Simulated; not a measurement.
Single-point calculation of MnCuO2 (part 1 of 2)

System: MnCuO2 (8 atoms in the cell).
Method: DFT r2SCAN, scalar-relativistic, plane waves, PAW, spin-polarised.

The structure derives from an entry of the Crystallography Open Database. It belongs to a series of runs on one base structure; here: natural orbitals of the symmetric run, filled by rank. Figures and captions count atoms from 1; the log counts them from 0 in places.

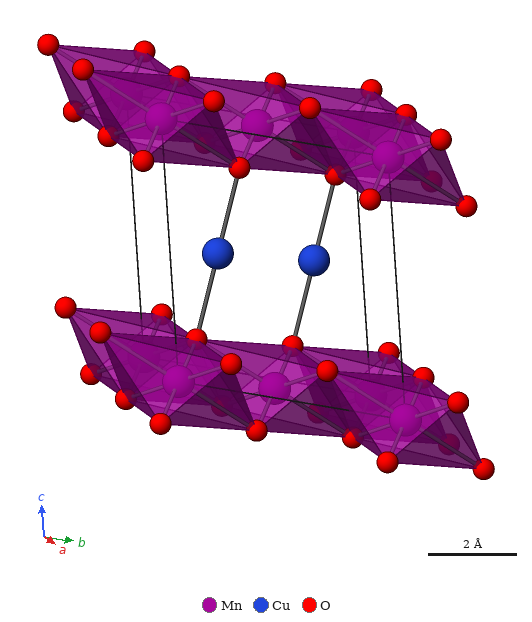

Figure 1. The input geometry (polyhedral view of the reduced cell, seen slightly off an axis; polyhedra are completed across the faces of the cell). An atom can appear more than once, as a periodic image.

Input:
```yaml
crystal:
  lattice:
    - [1.27829012, -1.44200013, 5.70755052]
    - [1.27829012, 1.44200013, 5.70755052]
    - [-2.97342026, 0.0, 11.41510104]
  atoms:
    - { symbol: Mn, position: [0.0, 0.0, 0.0], spin: 5.0 }
    - { symbol: Cu, position: [0.5, 0.5, 0.75], spin: 1.0 }
    - { symbol: O, position: [0.416, 0.416, 0.6555] }
    - { symbol: O, position: [0.584, 0.584, 0.8445] }
    - { symbol: Mn, position: [0.0, 0.0, 0.5], spin: -5.0 }
    - { symbol: Cu, position: [0.5, 0.5, 0.25], spin: -1.0 }
    - { symbol: O, position: [0.416, 0.416, 0.1555] }
    - { symbol: O, position: [0.584, 0.584, 0.3445] }
basis:
  ecutwfc: 500
  ecutrho_ratio: 4
kpoints:
  mp_grid: { grid: [7, 7, 4] }
hamiltonian:
  xc: r2scan
  hubbard:
    sites:
      - { site: 0, l: d, u_eff: 0.0, starting_ns: [{ spin: up, occupation_matrix: s0up }, { spin: down, occupation_matrix: s0down }] }
      - { site: 1, l: d, u_eff: 0.0, starting_ns: [{ spin: up, occupation_matrix: s1up }, { spin: down, occupation_matrix: s1down }] }
      - { site: 4, l: d, u_eff: 0.0, starting_ns: [{ spin: up, occupation_matrix: s4up }, { spin: down, occupation_matrix: s4down }] }
      - { site: 5, l: d, u_eff: 0.0, starting_ns: [{ spin: up, occupation_matrix: s5up }, { spin: down, occupation_matrix: s5down }] }
    occupation_matrices:
      s0up:
        matrix:
          - [0.97, 0.0, 0.0, 0.0, 0.0]
          - [0.0, 0.97, 0.0, 0.0, 0.0]
          - [0.0, 0.0, 0.97, 0.0, 0.0]
          - [0.0, 0.0, 0.0, 0.97, 0.0]
          - [0.0, 0.0, 0.0, 0.0, 0.97]
      s0down:
        matrix:
          - [0.02, 0.0, 0.0, 0.0, 0.0]
          - [0.0, 0.02, 0.0, 0.0, 0.0]
          - [0.0, 0.0, 0.02, 0.0, 0.0]
          - [0.0, 0.0, 0.0, 0.02, 0.0]
          - [0.0, 0.0, 0.0, 0.0, 0.02]
      s1up:
        matrix:
          - [0.97, 0.0, 0.0, 0.0, 0.0]
          - [0.0, 0.97, 0.0, 0.0, 0.0]
          - [0.0, 0.0, 0.97, 0.0, 0.0]
          - [0.0, 0.0, 0.0, 0.97, 0.0]
          - [0.0, 0.0, 0.0, 0.0, 0.97]
      s1down:
        matrix:
          - [0.02222, -0.04174, 0.0, -0.01897, 0.0]
          - [-0.04174, 0.96816, 0.0, -0.00084, 0.0]
          - [0.0, 0.0, 0.97, 0.0, 0.0]
          - [-0.01897, -0.00084, 0.0, 0.96962, 0.0]
          - [0.0, 0.0, 0.0, 0.0, 0.97]
      s4up:
        matrix:
          - [0.02, 0.0, 0.0, 0.0, 0.0]
          - [0.0, 0.02, 0.0, 0.0, 0.0]
          - [0.0, 0.0, 0.02, 0.0, 0.0]
          - [0.0, 0.0, 0.0, 0.02, 0.0]
          - [0.0, 0.0, 0.0, 0.0, 0.02]
      s4down:
        matrix:
          - [0.97, 0.0, 0.0, 0.0, 0.0]
          - [0.0, 0.97, 0.0, 0.0, 0.0]
          - [0.0, 0.0, 0.97, 0.0, 0.0]
          - [0.0, 0.0, 0.0, 0.97, 0.0]
          - [0.0, 0.0, 0.0, 0.0, 0.97]
      s5up:
        matrix:
          - [0.02222, -0.04174, 0.0, -0.01897, 0.0]
          - [-0.04174, 0.96816, 0.0, -0.00084, 0.0]
          - [0.0, 0.0, 0.97, 0.0, 0.0]
          - [-0.01897, -0.00084, 0.0, 0.96962, 0.0]
          - [0.0, 0.0, 0.0, 0.0, 0.97]
      s5down:
        matrix:
          - [0.97, 0.0, 0.0, 0.0, 0.0]
          - [0.0, 0.97, 0.0, 0.0, 0.0]
          - [0.0, 0.0, 0.97, 0.0, 0.0]
          - [0.0, 0.0, 0.0, 0.97, 0.0]
          - [0.0, 0.0, 0.0, 0.0, 0.97]
    ns_hold: { iters: 10 }
scf:
  occupations: { method: gaussian, width: 0.05 }
  lower_state_search: "off"
  max_iter: 150
output:
  forces: true
  stress: true
  eigenvalues: true
  populations: true
  hubbard:
    sites:
      - { site: 0, l: d }
      - { site: 1, l: d }
      - { site: 4, l: d }
      - { site: 5, l: d }
  write_density: true
  write_potential: true
  elf: true
  volumetric_format: npy
magnetization:
  spin_polarized: true
```

Hardware: 8 threads of Arm Neoverse V1, 24 GiB of memory available, shared host.

Launch command:
```bash
dft run input.yaml --threads 8 --pin off --max-ram 12288MiB --backend cpu --events-out ev --progress --plain --runs-dir out
```

The program's output:
```
Mn: projections on atomic orbitals take those of the free atom [Ne] 3s2 3p6 3d5 4s2, of charge +0.00 (hamiltonian.pseudopotentials.projection_atoms); the dataset's partial waves leave at most 9.0e-7 of an orbital's norm unspanned inside its sphere
Cu: projections on atomic orbitals take those of the free atom [Ne] 3s2 3p6 3d10 4s1, of charge +0.00 (hamiltonian.pseudopotentials.projection_atoms); the dataset's partial waves leave at most 2.0e-6 of an orbital's norm unspanned inside its sphere
O: projections on atomic orbitals take those of the free atom [He] 2s2 2p4, of charge +0.00 (hamiltonian.pseudopotentials.projection_atoms); the dataset's partial waves leave at most 1.9e-8 of an orbital's norm unspanned inside its sphere
Engine: dft, aarch64-unknown-linux-gnu
Pseudopotentials: kind: paw
Pseudopotential: Mn, paw, valence charge 15, recommended cutoff 500 eV (meta_gga), Mn.paw
Pseudopotential: Cu, paw, valence charge 19, recommended cutoff 500 eV (meta_gga), Cu.paw
Pseudopotential: O, paw, valence charge 6, recommended cutoff 500 eV (meta_gga), O.paw
Functional definition: r2SCAN
  parameter k0 = 0.174
  parameter k1 = 0.065
  parameter a1 = 4.9479
  exchange = r2scan_x(k0 = k0, k1 = k1, a1 = a1)
  correlation = r2scan_c
Crystal: 8 atoms, lattice volume = 91.027 Å³
Basis set: ecut = 500 eV, 2305 PW (Γ), exchange–correlation on 180×180×360 points (64 copies of the dense FFT grid, shifted against one another)
Bands: 63, of which v1, the nominal top of the filled ones, is band 46 counted from 1 (45 counted from 0)
Symmetry: 2 space group operations
Space group: Cm (ITA 8), of the structure as read, at distance tolerance 4.5e-5 Å
Magnetic group: BNS 8.35 (UNI 42), of the structure as read, at distance tolerance 4.5e-5 Å
k-points: 60 of 196 (time reversal used)
Non-local potential: Mn, projectors of the file, l = 0: 3, l = 1: 2, l = 2: 3, l = 3: 1
Non-local potential: Cu, projectors of the file, l = 0: 3, l = 1: 2, l = 2: 3, l = 3: 1
Non-local potential: O, projectors of the file, l = 0: 2, l = 1: 2, l = 2: 1
PAW form: soft (Blöchl's): semilocal exchange-correlation on the pseudo side does not see the compensation charge
PAW frozen core: Mn, regenerated for the run's functional (the file was generated under x = pbe(κ = 0.804, μ = 0.2195149727645171), c = pbe(β = 0.06672455060314922))
PAW frozen core: Cu, regenerated for the run's functional (the file was generated under x = pbe(κ = 0.804, μ = 0.2195149727645171), c = pbe(β = 0.06672455060314922))
PAW frozen core: O, regenerated for the run's functional (the file was generated under x = pbe(κ = 0.804, μ = 0.2195149727645171), c = pbe(β = 0.06672455060314922))
PAW one-centre angular grid: Mn, 590 points (default); XC on 160 Gauss nodes
PAW one-centre angular grid: Cu, 590 points (default); XC on 160 Gauss nodes
PAW one-centre angular grid: O, 302 points (default); XC on 160 Gauss nodes
Initial density: superposition of atomic densities (chi_scale 0.1, normalization cell, long waves kept (reshape's long-wave potential 0.39 eV rms))
Starting moments: Σ|m| = 12 μB on 4 of 8 sites
Starting magnetic order: antiferromagnet; a translation exchanges its spin sublattices: spin-degenerate at every k-point
Initial wavefunctions: pseudopotential atomic-orbital guess
Functional: x = r2scan, c = r2scan; τ floored in thin density (d = 2e-4 eV/Å³)
SCF iter   1: F=—  HF=-23324.186624 eV  |F-HF|=—  |Δ(HF+E_count)|=         —  Δρ=8.01e-2 (↑8.01e-2 ↓8.01e-2)  dr2=2.33e1  dr2_τ=3.28e-1  dr2_m=7.31e-1  M=0.000 μB ∫|m|=11.782 μB  β_m=1.00  ethr=3.10e-3  ⟨swp⟩=5.4  Hψ=12770  notcnv=0  defer=118
preconditioner: auto → Kerker (q_TF=auto, 2.733 Å⁻¹)  [metal: Δε(μ)=0.046 eV  Ē_g=18.345 eV  σ=0.050 eV  W_gap=0.45  n_scr=30 (ndim 8)  ℏωp=30.1 eV  f_vac=0.001  D(μ)=2.49/eV (n_scr^D=10)]
spin=Collinear: Kerker preconditioning applied to the charge; magnetization (m = ρ↑ − ρ↓) channel mixes plain (no charge-response kernel on spin).
SCF iter   2: F=—  HF=-23324.144770 eV  |F-HF|=—  |Δ(HF+E_count)|=   4.19e-2  Δρ=4.56e-2 (↑4.56e-2 ↓4.56e-2)  dr2=1.01e1  dr2_τ=5.65e-2  dr2_m=6.19e-2  M=0.000 μB ∫|m|=11.871 μB  β_m=1.00  ethr=3.10e-3  ⟨swp⟩=2.6  Hψ=7313  notcnv=0  defer=712  κ⁻¹=1.0e0(r=1)
preconditioner: auto → Resta (q_TF=auto, 2.733 Å⁻¹)  ε∞=3.6  [insulator: Δε(μ)=0.067 eV  Ē_g=18.663 eV  σ=0.050 eV  W_gap=0.63  n_scr=30 (ndim 8)  ℏωp=30.1 eV  f_vac=0.001  D(μ)=0.57/eV (n_scr^D=0)  ε∞_Penn≈3.6]
spin=Collinear: Resta preconditioning applied to the charge; magnetization (m = ρ↑ − ρ↓) channel mixes plain (no charge-response kernel on spin).
SCF iter   3: F=—  HF=-23323.555142 eV  |F-HF|=—  |Δ(HF+E_count)|=   5.90e-1  Δρ=2.19e-2 (↑2.19e-2 ↓2.19e-2)  dr2=5.30e-1  dr2_τ=2.56e-2  dr2_m=1.76e-1  M=0.000 μB ∫|m|=11.961 μB  β_m=0.30  ethr=3.10e-3  ⟨swp⟩=3.5  Hψ=6869  notcnv=0  defer=710  κ⁻¹=7.1e-3(r=2)
SCF iter   4: F=—  HF=-23323.825893 eV  |F-HF|=—  |Δ(HF+E_count)|=   2.71e-1  Δρ=1.38e-2 (↑1.38e-2 ↓1.38e-2)  dr2=1.66e-1  dr2_τ=4.58e-3  dr2_m=1.07e-1  M=0.000 μB ∫|m|=12.053 μB  β_m=0.30  ethr=5.76e-4  ⟨swp⟩=3.0  Hψ=6779  notcnv=0  defer=662  κ⁻¹=1.5e-3(r=3)
SCF iter   5: F=—  HF=-23324.076906 eV  |F-HF|=—  |Δ(HF+E_count)|=   2.51e-1  Δρ=1.21e-2 (↑1.21e-2 ↓1.21e-2)  dr2=8.67e-2  dr2_τ=3.37e-3  dr2_m=9.70e-2  M=0.000 μB ∫|m|=12.111 μB  β_m=0.30  ethr=1.81e-4  ⟨swp⟩=3.0  Hψ=6600  notcnv=0  defer=662  κ⁻¹=3.6e-4(r=4)
SCF iter   6: F=—  HF=-23324.187405 eV  |F-HF|=—  |Δ(HF+E_count)|=   1.10e-1  Δρ=8.02e-3 (↑8.02e-3 ↓8.02e-3)  dr2=8.59e-3  dr2_τ=1.43e-3  dr2_m=4.99e-2  M=0.000 μB ∫|m|=12.167 μB  β_m=1.00  ethr=9.42e-5  ⟨swp⟩=2.1  Hψ=6493  notcnv=0  defer=662  κ⁻¹=6.1e-5(r=5)
SCF iter   7: F=—  HF=-23324.274377 eV  |F-HF|=—  |Δ(HF+E_count)|=   8.70e-2  Δρ=2.52e-3 (↑2.52e-3 ↓2.52e-3)  dr2=5.15e-3  dr2_τ=3.30e-4  dr2_m=4.06e-3  M=0.000 μB ∫|m|=12.274 μB  β_m=0.30  ethr=9.34e-6  ⟨swp⟩=2.7  Hψ=7149  notcnv=0  defer=663  κ⁻¹=1.7e-5(r=6)
SCF iter   8: F=—  HF=-23324.297722 eV  |F-HF|=—  |Δ(HF+E_count)|=   2.33e-2  Δρ=1.96e-3 (↑1.96e-3 ↓1.96e-3)  dr2=9.49e-4  dr2_τ=7.90e-5  dr2_m=2.98e-3  M=0.000 μB ∫|m|=12.293 μB  β_m=0.30  ethr=5.59e-6  ⟨swp⟩=2.1  Hψ=6146  notcnv=0  defer=662
Mixer restart at iter 8: flushing history
spin-set hold released at iteration 8 (site moments contracting): the magnetisation degrees of freedom join the quasi-Newton model from the next iteration; the mixer history was flushed
SCF iter   9: F=—  HF=-23324.310054 eV  |F-HF|=—  |Δ(HF+E_count)|=   1.23e-2  Δρ=1.71e-3 (↑1.71e-3 ↓1.71e-3)  dr2=6.41e-4  dr2_τ=6.16e-5  dr2_m=2.30e-3  M=0.000 μB ∫|m|=12.310 μB  β_m=0.30  ethr=1.03e-6  ⟨swp⟩=3.0  Hψ=6449  notcnv=0  defer=662  κ⁻¹=1.0e0(r=1)
SCF iter  10: F=—  HF=-23324.325348 eV  |F-HF|=—  |Δ(HF+E_count)|=   1.53e-2  Δρ=9.30e-4 (↑9.30e-4 ↓9.30e-4)  dr2=2.68e-4  dr2_τ=2.14e-5  dr2_m=6.56e-4  M=0.000 μB ∫|m|=12.359 μB  β_m=0.30  ethr=6.97e-7  ⟨swp⟩=3.0  Hψ=6958  notcnv=0  defer=662  κ⁻¹=4.6e-2(r=2)
SCF iter  11: F=—  HF=-23324.323032 eV  |F-HF|=—  |Δ(HF+E_count)|=   2.32e-3  Δρ=2.45e-4 (↑2.45e-4 ↓2.45e-4)  dr2=7.85e-5  dr2_τ=2.29e-6  dr2_m=2.33e-5  M=0.000 μB ∫|m|=12.401 μB  β_m=0.30  ethr=2.91e-7  ⟨swp⟩=3.5  Hψ=8704  notcnv=0  defer=659  κ⁻¹=4.4e-3(r=3)
Mixer restart at iter 11: flushing history
SCF iter  12: F=-23318.767356 eV  HF=-23345.101208 eV  |F-HF|=2.63e1  |Δ(HF+E_count)|=         —  Δρ=1.30e-1 (↑1.30e-1 ↓1.30e-1)  dr2=3.06e1  dr2_τ=1.21e-1  dr2_m=7.77e0  M=0.000 μB ∫|m|=8.129 μB  β_m=0.30  ethr=8.54e-8  ⟨swp⟩=5.9  Hψ=18560  notcnv=0  defer=542
SCF iter  13: F=-23342.427517 eV  HF=-23342.696675 eV  |F-HF|=2.69e-1  |Δ(HF+E_count)|=    2.40e0  Δρ=4.80e-2 (↑4.80e-2 ↓4.80e-2)  dr2=6.58e-1  dr2_τ=4.30e-2  dr2_m=1.63e0  M=0.000 μB ∫|m|=8.960 μB  β_m=0.30  ethr=8.54e-8  ⟨swp⟩=5.6  Hψ=16685  notcnv=0  defer=531  κ⁻¹=1.0e0(r=1)
SCF iter  14: F=-23342.901264 eV  HF=-23342.871012 eV  |F-HF|=3.03e-2  |Δ(HF+E_count)|=   1.74e-1  Δρ=4.27e-2 (↑4.27e-2 ↓4.27e-2)  dr2=8.23e-1  dr2_τ=1.50e-2  dr2_m=1.27e0  M=0.000 μB ∫|m|=8.625 μB  β_m=0.30  ethr=8.54e-8  ⟨swp⟩=5.0  Hψ=14064  notcnv=0  defer=547  κ⁻¹=1.2e-2(r=2)
SCF iter  15: F=-23343.308133 eV  HF=-23343.192155 eV  |F-HF|=1.16e-1  |Δ(HF+E_count)|=   3.21e-1  Δρ=2.34e-2 (↑2.34e-2 ↓2.34e-2)  dr2=1.00e-1  dr2_τ=5.71e-3  dr2_m=4.17e-1  M=0.000 μB ∫|m|=8.302 μB  β_m=0.30  ethr=8.54e-8  ⟨swp⟩=4.6  Hψ=12492  notcnv=0  defer=544  κ⁻¹=7.5e-3(r=3)
SCF iter  16: F=-23343.412346 eV  HF=-23343.370753 eV  |F-HF|=4.16e-2  |Δ(HF+E_count)|=   1.79e-1  Δρ=1.05e-2 (↑1.05e-2 ↓1.05e-2)  dr2=1.75e-2  dr2_τ=1.47e-3  dr2_m=8.69e-2  M=0.000 μB ∫|m|=7.971 μB  β_m=0.30  ethr=8.54e-8  ⟨swp⟩=4.5  Hψ=11239  notcnv=0  defer=536  κ⁻¹=1.7e-3(r=4)
SCF iter  17: F=-23343.413283 eV  HF=-23343.448507 eV  |F-HF|=3.52e-2  |Δ(HF+E_count)|=   7.78e-2  Δρ=6.46e-3 (↑6.46e-3 ↓6.46e-3)  dr2=8.07e-2  dr2_τ=3.34e-4  dr2_m=6.88e-3  M=0.000 μB ∫|m|=7.688 μB  β_m=0.30  ethr=8.54e-8  ⟨swp⟩=3.6  Hψ=10446  notcnv=0  defer=534  κ⁻¹=8.2e-5(r=5)
SCF iter  18: F=-23343.442263 eV  HF=-23343.450325 eV  |F-HF|=8.06e-3  |Δ(HF+E_count)|=   1.82e-3  Δρ=3.42e-3 (↑3.42e-3 ↓3.42e-3)  dr2=1.99e-2  dr2_τ=1.34e-4  dr2_m=2.63e-3  M=0.000 μB ∫|m|=7.619 μB  β_m=0.30  ethr=8.54e-8  ⟨swp⟩=3.0  Hψ=8574  notcnv=0  defer=534  κ⁻¹=4.8e-5(r=6)
SCF iter  19: F=-23343.448671 eV  HF=-23343.448225 eV  |F-HF|=4.46e-4  |Δ(HF+E_count)|=   2.10e-3  Δρ=1.09e-3 (↑1.09e-3 ↓1.09e-3)  dr2=9.30e-4  dr2_τ=1.60e-5  dr2_m=7.59e-4  M=0.000 μB ∫|m|=7.601 μB  β_m=0.30  ethr=8.54e-8  ⟨swp⟩=3.0  Hψ=9298  notcnv=0  defer=534  κ⁻¹=3.4e-6(r=7)
SCF iter  20: F=-23343.449677 eV  HF=-23343.449280 eV  |F-HF|=3.97e-4  |Δ(HF+E_count)|=   1.05e-3  Δρ=6.31e-4 (↑6.31e-4 ↓6.31e-4)  dr2=1.64e-4  dr2_τ=4.99e-6  dr2_m=2.27e-4  M=0.000 μB ∫|m|=7.581 μB  β_m=0.30  ethr=8.54e-8  ⟨swp⟩=2.9  Hψ=6996  notcnv=0  defer=534  κ⁻¹=1.0e-6(r=8)
SCF iter  21: F=-23343.449675 eV  HF=-23343.449833 eV  |F-HF|=1.58e-4  |Δ(HF+E_count)|=   5.53e-4  Δρ=5.71e-4 (↑5.71e-4 ↓5.71e-4)  dr2=4.99e-4  dr2_τ=1.98e-6  dr2_m=5.80e-5  M=0.000 μB ∫|m|=7.570 μB  β_m=0.30  ethr=8.54e-8  ⟨swp⟩=2.4  Hψ=6044  notcnv=0  defer=534  κ⁻¹=1.1e-5(r=8)
SCF iter  22: F=-23343.449836 eV  HF=-23343.449860 eV  |F-HF|=2.43e-5  |Δ(HF+E_count)|=   2.74e-5  Δρ=2.10e-4 (↑2.10e-4 ↓2.10e-4)  dr2=4.65e-5  dr2_τ=2.69e-7  dr2_m=2.14e-5  M=0.000 μB ∫|m|=7.570 μB  β_m=0.30  ethr=8.54e-8  ⟨swp⟩=2.0  Hψ=6053  notcnv=0  defer=534  κ⁻¹=2.8e-6(r=8)
SCF iter  23: F=-23343.449856 eV  HF=-23343.449857 eV  |F-HF|=1.39e-6  |Δ(HF+E_count)|=   2.95e-6  Δρ=9.03e-5 (↑9.03e-5 ↓9.03e-5)  dr2=5.13e-6  dr2_τ=1.14e-7  dr2_m=5.20e-6  M=0.000 μB ∫|m|=7.568 μB  β_m=0.30  ethr=5.06e-8  ⟨swp⟩=2.0  Hψ=4424  notcnv=0  defer=534  κ⁻¹=1.6e-6(r=8)
SCF iter  24: F=-23343.449859 eV  HF=-23343.449862 eV  |F-HF|=2.44e-6  |Δ(HF+E_count)|=   4.53e-6  Δρ=8.14e-5 (↑8.14e-5 ↓8.14e-5)  dr2=1.29e-5  dr2_τ=3.19e-8  dr2_m=4.41e-7  M=0.000 μB ∫|m|=7.568 μB  β_m=0.30  ethr=5.57e-9  ⟨swp⟩=2.0  Hψ=6008  notcnv=0  defer=534  κ⁻¹=9.2e-7(r=8)
SCF iter  25: F=-23343.449860 eV  HF=-23343.449864 eV  |F-HF|=3.63e-6  |Δ(HF+E_count)|=   2.03e-6  Δρ=5.64e-5 (↑5.64e-5 ↓5.64e-5)  dr2=7.29e-6  dr2_τ=1.26e-8  dr2_m=8.85e-8  M=0.000 μB ∫|m|=7.568 μB  β_m=0.30  ethr=5.57e-9  ⟨swp⟩=2.2  Hψ=5966  notcnv=0  defer=534  κ⁻¹=9.9e-7(r=8)
SCF iter  26: F=-23343.449862 eV  HF=-23343.449863 eV  |F-HF|=1.70e-7  |Δ(HF+E_count)|=   1.23e-6  Δρ=9.86e-6 (↑9.86e-6 ↓9.86e-6)  dr2=1.96e-7  dr2_τ=1.50e-9  dr2_m=2.39e-8  M=0.000 μB ∫|m|=7.568 μB  β_m=0.30  ethr=5.57e-9  ⟨swp⟩=1.9  Hψ=3439  notcnv=0  defer=534  κ⁻¹=7.1e-7(r=8)
SCF iter  27: F=-23343.449862 eV  HF=-23343.449862 eV  |F-HF|=2.09e-8  |Δ(HF+E_count)|=   1.08e-7  Δρ=4.18e-6 (↑4.18e-6 ↓4.18e-6)  dr2=1.33e-8  dr2_τ=4.29e-10  dr2_m=9.19e-9  M=0.000 μB ∫|m|=7.568 μB  ethr=1.09e-10  ⟨swp⟩=13.2  Hψ=26499  notcnv=0
SCF 1 converged in 27 iterations: F = -23343.449862 eV  dr2 = 1.33e-8
  greatest PAW one-centre occupation: 1.003 electrons in one spin orbital (limit 2), on the Mn atom at site 4 (counted from 0), in its partial waves of l = 1
```

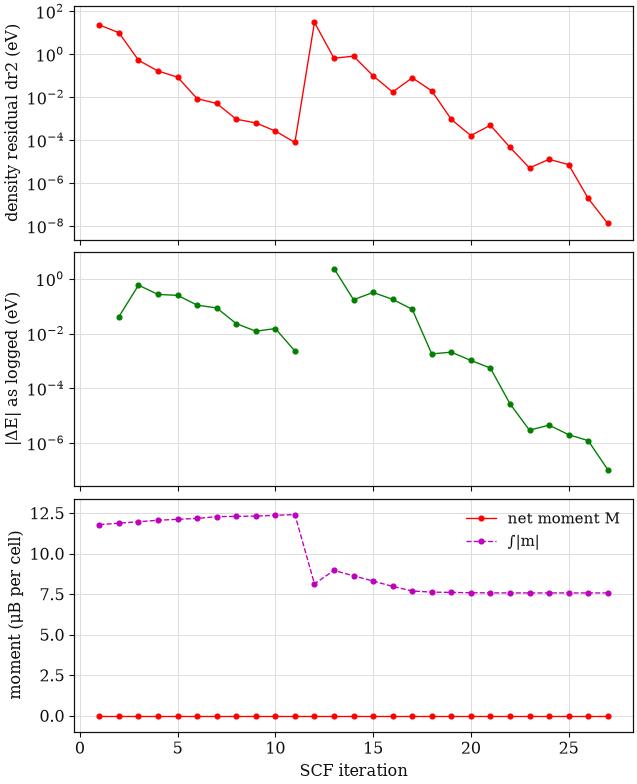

Figure 2. Convergence of the self-consistent field: density residual dr2, size of the energy change and magnetic moment against the SCF iteration. The residual falls unevenly and jumps up by a factor of two or more 4 times on the way down. The net moment stays at 0.0 μB per cell.

The run behind this (8 atoms in its input) took 51 s (wall time) on 8 threads of Arm Neoverse V1. The machine was shared, so the time is rough. The program was a development build.
